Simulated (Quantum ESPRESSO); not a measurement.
# Bands by layer and vacuum level of bilayer TlF, part 3 of 10

Aim: the bands that angle-resolved photoemission would see on bilayer TlF, and the vacuum level.

Quantum ESPRESSO 7.5; DFT, PBE, plane waves, ultrasoft GBRV pseudopotentials, scalar-relativistic (the session's first sound run).

So far, gap on the k-mesh (eV): step 2 (the crystal that the slab is cut from) 2.05.

## 4. Self-consistent run

The self-consistent run comes first.

Input file scf.in:

```
&control
  calculation = 'scf'
  prefix = 'pes'
  outdir = './tmp'
  pseudo_dir = './pp'
  tprnfor = .true.
/
&system
  ibrav = 0
  nat = 4
  ntyp = 2
  ecutwfc = 40.0
  ecutrho = 200.0
  occupations = 'smearing'
  nbnd = 28
  smearing = 'fd'
  degauss = 0.00147
/
&electrons
  conv_thr = 2.4e-08
  mixing_beta = 0.3
  electron_maxstep = 120
  mixing_mode = 'local-TF'
/
ATOMIC_SPECIES
Tl 204.3800 tl_pbe_v1.2.uspp.F.UPF
F 18.9984 f_pbe_v1.4.uspp.F.UPF
CELL_PARAMETERS angstrom
 3.803999890 0.000000000 0.000000000
 0.000000000 3.803999890 0.000000000
 0.000000000 0.000000000 18.059999200
ATOMIC_POSITIONS crystal
Tl 0.000000000 0.000000000 0.587230510
F 0.500000000 0.500000000 0.550218970
Tl 0.500000000 0.500000000 0.412769490
F 0.000000000 0.000000000 0.449781030
K_POINTS automatic
8 8 1 0 0 0
```

Run with:

```
> OMP_NUM_THREADS=1 mpirun -n 4 pw.x -nk 4 -in scf.in > scf.out
```

Log:

```text
[banner, memory and clock lines left out]
Program PWSCF v.7.5 starts

          URL

     Message from routine setup:
     using ibrav=0 with symmetry is DISCOURAGED, use correct ibrav instead

     G-vector sticks info

     bravais-lattice index     =            0
     lattice parameter (alat)  =       7.1885  a.u.
     unit-cell volume          =    1763.5806 (a.u.)^3
     number of atoms/cell      =            4
     number of atomic types    =            2
     number of electrons       =        40.00
     number of Kohn-Sham states=           28
     kinetic-energy cutoff     =      40.0000  Ry
     charge density cutoff     =     200.0000  Ry
     scf convergence threshold =      2.4E-08
     mixing beta               =       0.3000
     number of iterations used =            8  local-TF  mixing
     Exchange-correlation=  SLA  PW   PBX  PBC
                           (   1   4   3   4   0   0   0)

     celldm(1)=   7.188518  celldm(2)=   0.000000  celldm(3)=   0.000000
     celldm(4)=   0.000000  celldm(5)=   0.000000  celldm(6)=   0.000000

     crystal axes: (cart. coord. in units of alat)
               a(1) = (   1.000000   0.000000   0.000000 )
               a(2) = (   0.000000   1.000000   0.000000 )
               a(3) = (   0.000000   0.000000   4.747634 )

     reciprocal axes: (cart. coord. in units 2 pi/alat)
               b(1) = (  1.000000  0.000000  0.000000 )
               b(2) = (  0.000000  1.000000  0.000000 )
               b(3) = (  0.000000  0.000000  0.210631 )

     PseudoPot. # 1 for Tl read from file:
     ./pp/tl_pbe_v1.2.uspp.F.UPF
     Pseudo is Ultrasoft + core correction, Zval = 13.0
     Generated by new atomic code, or converted to UPF format
     Using radial grid of  899 points,  6 beta functions with:
                l(1) =   0
                l(2) =   0
                l(3) =   1
                l(4) =   1
                l(5) =   2
                l(6) =   2
     Q(r) pseudized with  6 coefficients,  rinner =    1.100   1.100   1.100
                                                       1.100   1.100

     PseudoPot. # 2 for F  read from file:
     ./pp/f_pbe_v1.4.uspp.F.UPF
     Pseudo is Ultrasoft, Zval =  7.0
     Generated by new atomic code, or converted to UPF format
     Using radial grid of  799 points,  4 beta functions with:
                l(1) =   0
                l(2) =   0
                l(3) =   1
                l(4) =   1
     Q(r) pseudized with  8 coefficients,  rinner =    0.950   0.950   0.950

     atomic species   valence    mass     pseudopotential
     Tl               13.00   204.38000     Tl( 1.00)
     F                 7.00    18.99840     F ( 1.00)

     16 Sym. Ops., with inversion, found ( 8 have fractional translation)

   Cartesian axes

     site n.     atom                  positions (alat units)
         1        Tl     tau(   1) = (   0.0000000   0.0000000   2.7879555  )
         2        F      tau(   2) = (   0.5000000   0.5000000   2.6122383  )
         3        Tl     tau(   3) = (   0.5000000   0.5000000   1.9596785  )
         4        F      tau(   4) = (   0.0000000   0.0000000   2.1353957  )

     number of k points=    15  Fermi-Dirac smearing, width (Ry)=  0.0015
                       cart. coord. in units 2pi/alat
        k(    1) = (   0.0000000   0.0000000   0.0000000), wk =   0.0312500
        k(    2) = (   0.0000000   0.1250000   0.0000000), wk =   0.1250000
        k(    3) = (   0.0000000   0.2500000   0.0000000), wk =   0.1250000
        k(    4) = (   0.0000000   0.3750000   0.0000000), wk =   0.1250000
        k(    5) = (   0.0000000  -0.5000000   0.0000000), wk =   0.0625000
        k(    6) = (   0.1250000   0.1250000   0.0000000), wk =   0.1250000
        k(    7) = (   0.1250000   0.2500000   0.0000000), wk =   0.2500000
        k(    8) = (   0.1250000   0.3750000   0.0000000), wk =   0.2500000
        k(    9) = (   0.1250000  -0.5000000   0.0000000), wk =   0.1250000
        k(   10) = (   0.2500000   0.2500000   0.0000000), wk =   0.1250000
        k(   11) = (   0.2500000   0.3750000   0.0000000), wk =   0.2500000
        k(   12) = (   0.2500000  -0.5000000   0.0000000), wk =   0.1250000
        k(   13) = (   0.3750000   0.3750000   0.0000000), wk =   0.1250000
        k(   14) = (   0.3750000  -0.5000000   0.0000000), wk =   0.1250000
        k(   15) = (  -0.5000000  -0.5000000   0.0000000), wk =   0.0312500

     Dense  grid:    84269 G-vectors     FFT dimensions: (  36,  36, 160)

     Smooth grid:    60353 G-vectors     FFT dimensions: (  30,  30, 144)

     Check: negative core charge=   -0.000005

     Initial potential from superposition of free atoms

     starting charge      39.9903, renormalised to      40.0000

     negative rho (up, down):  1.065E-01 0.000E+00
     Starting wfcs are   26 randomized atomic wfcs +    2 random wfcs

     per-process dynamical memory:    69.1 Mb

     Self-consistent Calculation

     iteration #  1     ecut=    40.00 Ry     beta= 0.30
     Davidson diagonalization with overlap
     ethr =  1.00E-02,  avg # of iterations =  7.7

     negative rho (up, down):  1.054E-01 0.000E+00

     total energy              =    -387.42875566 Ry
     estimated scf accuracy    <       0.68374212 Ry

     iteration #  2     ecut=    40.00 Ry     beta= 0.30
     Davidson diagonalization with overlap
     ethr =  1.71E-03,  avg # of iterations =  1.3

     negative rho (up, down):  1.043E-01 0.000E+00

     total energy              =    -387.31634898 Ry
     estimated scf accuracy    <       0.33229298 Ry

     iteration #  3     ecut=    40.00 Ry     beta= 0.30
     Davidson diagonalization with overlap
     ethr =  8.31E-04,  avg # of iterations =  2.6

     negative rho (up, down):  1.047E-01 0.000E+00

     total energy              =    -387.35656198 Ry
     estimated scf accuracy    <       0.05039722 Ry

     iteration #  4     ecut=    40.00 Ry     beta= 0.30
     Davidson diagonalization with overlap
     ethr =  1.26E-04,  avg # of iterations =  8.9

     negative rho (up, down):  1.045E-01 0.000E+00

     total energy              =    -387.34535471 Ry
     estimated scf accuracy    <       0.06276383 Ry

     iteration #  5     ecut=    40.00 Ry     beta= 0.30
     Davidson diagonalization with overlap
     ethr =  1.26E-04,  avg # of iterations =  2.0

     negative rho (up, down):  1.055E-01 0.000E+00

     total energy              =    -387.35533644 Ry
     estimated scf accuracy    <       0.00583211 Ry

     iteration #  6     ecut=    40.00 Ry     beta= 0.30
     Davidson diagonalization with overlap
     ethr =  1.46E-05,  avg # of iterations =  6.7

     negative rho (up, down):  1.059E-01 0.000E+00

     total energy              =    -387.35447461 Ry
     estimated scf accuracy    <       0.00570098 Ry

     iteration #  7     ecut=    40.00 Ry     beta= 0.30
     Davidson diagonalization with overlap
     ethr =  1.43E-05,  avg # of iterations =  2.5

     negative rho (up, down):  1.064E-01 0.000E+00

     total energy              =    -387.35339348 Ry
     estimated scf accuracy    <       0.00372026 Ry

     iteration #  8     ecut=    40.00 Ry     beta= 0.30
     Davidson diagonalization with overlap
     c_bands:  1 eigenvalues not converged
     ethr =  9.30E-06,  avg # of iterations =  9.6

     negative rho (up, down):  1.118E-01 0.000E+00

     total energy              =    -387.35339988 Ry
     estimated scf accuracy    <       0.00136772 Ry

     iteration #  9     ecut=    40.00 Ry     beta= 0.30
     Davidson diagonalization with overlap
     ethr =  3.42E-06,  avg # of iterations =  7.5

     negative rho (up, down):  1.071E-01 0.000E+00

     total energy              =    -387.35348009 Ry
     estimated scf accuracy    <       0.00030690 Ry

     iteration # 10     ecut=    40.00 Ry     beta= 0.30
     Davidson diagonalization with overlap
     ethr =  7.67E-07,  avg # of iterations =  7.1

     negative rho (up, down):  1.073E-01 0.000E+00

     total energy              =    -387.35355234 Ry
     estimated scf accuracy    <       0.00012436 Ry

     iteration # 11     ecut=    40.00 Ry     beta= 0.30
     Davidson diagonalization with overlap
     ethr =  3.11E-07,  avg # of iterations =  6.8

     negative rho (up, down):  1.065E-01 0.000E+00

     total energy              =    -387.35357509 Ry
     estimated scf accuracy    <       0.00001111 Ry

     iteration # 12     ecut=    40.00 Ry     beta= 0.30
     Davidson diagonalization with overlap
     ethr =  2.78E-08,  avg # of iterations =  2.7

     negative rho (up, down):  1.063E-01 0.000E+00

     total energy              =    -387.35357504 Ry
     estimated scf accuracy    <       0.00000413 Ry

     iteration # 13     ecut=    40.00 Ry     beta= 0.30
     Davidson diagonalization with overlap
     ethr =  1.03E-08,  avg # of iterations =  3.3

     negative rho (up, down):  1.063E-01 0.000E+00

     total energy              =    -387.35357627 Ry
     estimated scf accuracy    <       0.00000026 Ry

     iteration # 14     ecut=    40.00 Ry     beta= 0.30
     Davidson diagonalization with overlap
     ethr =  6.57E-10,  avg # of iterations =  5.0

     negative rho (up, down):  1.064E-01 0.000E+00

     total energy              =    -387.35357639 Ry
     estimated scf accuracy    <       0.00000014 Ry

     iteration # 15     ecut=    40.00 Ry     beta= 0.30
     Davidson diagonalization with overlap
     ethr =  3.50E-10,  avg # of iterations =  2.0

     negative rho (up, down):  1.064E-01 0.000E+00

     total energy              =    -387.35357644 Ry
     estimated scf accuracy    <       0.00000005 Ry

     iteration # 16     ecut=    40.00 Ry     beta= 0.30
     Davidson diagonalization with overlap
     ethr =  1.15E-10,  avg # of iterations =  2.0

     negative rho (up, down):  1.064E-01 0.000E+00

     End of self-consistent calculation

          k = 0.0000 0.0000 0.0000 (  7501 PWs)   bands (ev):

   -22.5913 -22.4115 -11.0331 -11.0079 -10.9639 -10.8417 -10.8417 -10.7792
   -10.7596 -10.7596 -10.7560 -10.7399  -6.3301  -5.6588  -4.3795  -4.2608
    -4.2608  -3.8126  -3.8126  -2.6221   1.8429   2.2699   3.1804   4.2557
     5.0054   6.9741   6.9741   6.9952

          k = 0.0000 0.1250 0.0000 (  7527 PWs)   bands (ev):

   -22.5798 -22.4135 -11.0141 -10.9931 -10.9485 -10.8495 -10.8425 -10.7794
   -10.7772 -10.7706 -10.7581 -10.7544  -6.3431  -5.7903  -4.3431  -4.2047
    -4.2008  -3.7832  -3.5810  -2.5944   1.9963   2.4147   3.3328   4.3943
     4.9873   5.6987   5.8470   6.9781

          k = 0.0000 0.2500 0.0000 (  7536 PWs)   bands (ev):

   -22.5489 -22.4213 -10.9819 -10.9818 -10.8876 -10.8601 -10.8530 -10.8225
   -10.7962 -10.7777 -10.7748 -10.7606  -6.3715  -6.0431  -4.2091  -4.0616
    -4.0474  -3.7210  -3.0734  -2.4924   2.4003   2.7042   3.5003   3.9670
     3.9838   4.9049   5.7917   6.9845

          k = 0.0000 0.3750 0.0000 (  7540 PWs)   bands (ev):

   -22.5081 -22.4388 -10.9757 -10.9699 -10.8786 -10.8679 -10.8671 -10.8536
   -10.7886 -10.7809 -10.7655 -10.7565  -6.3877  -6.2485  -4.0357  -3.9289
    -3.8667  -3.6862  -2.5091  -2.2915   1.9744   2.0393   3.3224   3.8568
     4.6456   5.3683   6.4209   6.7028

          k = 0.0000-0.5000 0.0000 (  7550 PWs)   bands (ev):

   -22.4687 -22.4687 -10.9704 -10.9704 -10.8894 -10.8894 -10.8677 -10.8677
   -10.7733 -10.7733 -10.7532 -10.7532  -6.3579  -6.3579  -3.9183  -3.9183
    -3.7318  -3.7318  -2.1800  -2.1800   1.4508   1.4508   4.0053   4.0053
     5.5311   5.5311   5.8853   5.8854

          k = 0.1250 0.1250 0.0000 (  7530 PWs)   bands (ev):

   -22.5692 -22.4154 -10.9921 -10.9675 -10.9417 -10.8547 -10.8452 -10.8002
[...]
4.9993   5.6548   5.8295   5.9415

          k = 0.1250 0.2500 0.0000 (  7513 PWs)   bands (ev):

[...]
4.1049   5.0085   5.7110   5.9724

          k = 0.1250 0.3750 0.0000 (  7535 PWs)   bands (ev):

[...]
4.7932   5.4605   6.0160   6.1420

          k = 0.1250-0.5000 0.0000 (  7544 PWs)   bands (ev):

[...]
5.6674   5.6674   6.0440   6.0440

          k = 0.2500 0.2500 0.0000 (  7522 PWs)   bands (ev):

[...]
4.3750   4.5014   4.5722   5.5624

          k = 0.2500 0.3750 0.0000 (  7534 PWs)   bands (ev):

[...]
4.5708   5.0084   5.2375   5.9521

          k = 0.2500-0.5000 0.0000 (  7526 PWs)   bands (ev):

[...]
5.0355   5.0355   6.1469   6.1470

          k = 0.3750 0.3750 0.0000 (  7544 PWs)   bands (ev):

[...]
-10.7720 -10.7502 -10.7462 -10.7374  -5.6016  -5.5265  -4.8401  -4.2215
    -4.0962  -3.7437  -2.7164  -2.4247   2.7621   3.2326   3.4748   3.4822
     4.2818   5.0366   5.9634   6.5029

          k = 0.3750-0.5000 0.0000 (  7544 PWs)   bands (ev):

   -22.4597 -22.4597 -10.9411 -10.9411 -10.8568 -10.8568 -10.8082 -10.8082
   -10.7496 -10.7496 -10.7166 -10.7166  -5.3906  -5.3906  -4.6338  -4.6338
    -3.9480  -3.9480  -2.6401  -2.6401   2.8753   2.8753   3.4824   3.4824
     4.8743   4.8743   6.7919   6.7919

          k =-0.5000-0.5000 0.0000 (  7556 PWs)   bands (ev):

   -22.4581 -22.4581 -10.9441 -10.9441 -10.8582 -10.8582 -10.8118 -10.8118
   -10.7320 -10.7320 -10.6951 -10.6951  -4.9593  -4.9593  -4.8187  -4.8187
    -4.1681  -4.1681  -2.7453  -2.7453   3.1822   3.1822   3.2249   3.2249
     4.9207   4.9207   7.3566   7.3566

     the Fermi energy is    -0.0304 ev

!    total energy              =    -387.35357644 Ry
     estimated scf accuracy    <          7.2E-09 Ry
     smearing contrib. (-TS)   =       0.00000000 Ry
     internal energy E=F+TS    =    -387.35357644 Ry

     The total energy is F=E-TS. E is the sum of the following terms:
     one-electron contribution =   -1250.37595984 Ry
     hartree contribution      =     645.17333317 Ry
     xc contribution           =    -142.84426251 Ry
     ewald contribution        =     360.69331274 Ry

     convergence has been achieved in  16 iterations

     negative rho (up, down):  1.064E-01 0.000E+00

     Forces acting on atoms (cartesian axes, Ry/au):

     atom    1 type  1   force =     0.00000000    0.00000000   -0.00140256
     atom    2 type  2   force =     0.00000000    0.00000000    0.00020307
     atom    3 type  1   force =     0.00000000    0.00000000    0.00140256
     atom    4 type  2   force =     0.00000000    0.00000000   -0.00020307

     Total force =     0.002004     Total SCF correction =     0.000084

     XML data file, charge density, pseudopotentials, collected wavefunctions

                                        0.00s GPU  (     357 calls)
```

Elapsed: 19 s, on 4 MPI ranks of Intel Xeon 6975P-C (Granite Rapids), shared host.

Numbers from this step:

```
free energy  : -5270.2139 eV
Fermi energy : -0.03036 eV
```

## 5. Planar potential and vacuum level

pp.x writes the bare plus Hartree potential and average.x takes its planar mean, whose flat part in the vacuum is the vacuum level.

Input file pp.in:

```
&inputpp
  prefix = 'pes'
  outdir = './tmp'
  filplot = 'v.dat'
  plot_num = 11
/
```

Input file average.in:

```
1
v.dat
1.0
400
3
3.779
```

Run with:

```
> OMP_NUM_THREADS=1 pp.x -in pp.in > pp.out
> OMP_NUM_THREADS=1 average.x < average.in > average.out
```

Log:

```text
[banner, memory and clock lines left out]
Program POST-PROC v.7.5 starts

          URL

     ./tmp/pes.save/

     IMPORTANT: XC functional enforced from input :
     Exchange-correlation= PBE
                           (   1   4   3   4   0   0   0)
     Any further DFT definition will be discarded
     Please, verify this is what you really want

     G-vector sticks info

     Check: negative core charge=   -0.000005

     negative rho (up, down):  1.064E-01 0.000E+00

     Calling punch_plot, plot_num =  11
     Writing data to file  v.dat
     Message from routine chdens:
     namelist plot not found or invalid, exiting
```

Wall time 2.9 s (1 MPI rank).

This step gave:

| Property | Result |
| --- | --- |
| ionisation potential, upper face | 5.690 eV |
| upper vacuum level less the lowest empty level (Kohn–Sham affinity) | 2.059 eV |
| ionisation potential, lower face | 5.690 eV |

From the valence-band maximum. Table of planar mean, electrostatic potential by z:

| z (Å) | planar mean, electrostatic potential (eV) |
| --- | --- |
| 0 | 5.69 |
| 1 | 5.69 |
| 2 | 5.69 |
| 3 | 5.69 |
| 4 | 5.69 |
| 5 | 5.65 |
| 6 | 5.06 |
| 7 | -3.18 |
| 8 | -6.25 |
| 9 | 5.58 |
| 10 | -5.69 |
| 11 | -3.88 |
| 12 | 4.95 |
| 13 | 5.64 |
| 14 | 5.69 |
| 15 | 5.69 |
| 16 | 5.69 |
| 17 | 5.69 |
| 18 | 5.69 |

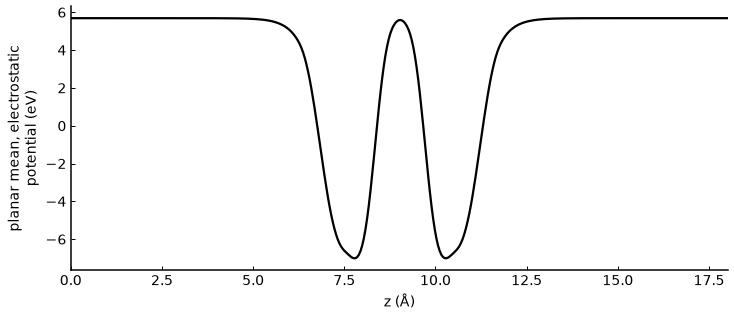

Planar mean, electrostatic potential, plotted against z.

(Continued in part 4 of 10.)

[Logs are printed without paths, hosts, clocks, repeated set-up lines and the standing remarks that a program may print on its own settings, such as how far it seeks lower states.]

[Hosts, paths, dates, database ids (printed as entryN), source tags and the programs' standing remarks are cut or masked in the printed files.]

[Maps of the electrostatic potential energy from the unnamed code leave out the sawtooth potential of an applied field or a dipole correction, so their vacuum need not be flat; work functions include it.]
